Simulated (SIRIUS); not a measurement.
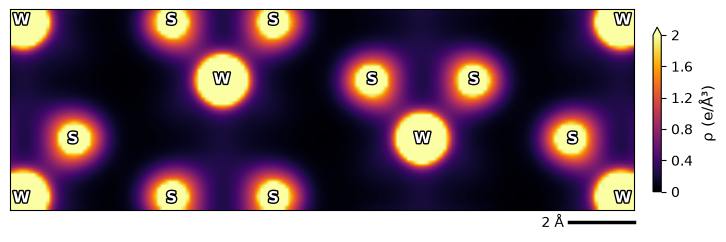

WS$_{2}$. Electron density on the (110) plane of the conventional cell.

Space group R3m; not relaxed (largest force 0.6 eV/Å).

All numbers below come from Kohn-Sham DFT of a periodic cell, PBE, all-electron FP-LAPW (SIRIUS).

The calculation treats all electrons.

**What does the map show?**

The plane passes through W and S nuclei.
W–S (2.39 Å): ρ at the midpoint is about 0.65 e/Å³.
Between the atoms the lowest density in this plane is 0.01 e/Å³.

**Does the calculation make it a metal, or give it a gap?**

It is gapped, with a Kohn–Sham gap of 1.1 eV on the k-point mesh, an upper bound to the gap of this method.

Run time: the PBE single point behind this (3 atoms in its input) took 7.6 min on one thread of Arm Neoverse V2. The host was shared with other jobs, which can slow a run.
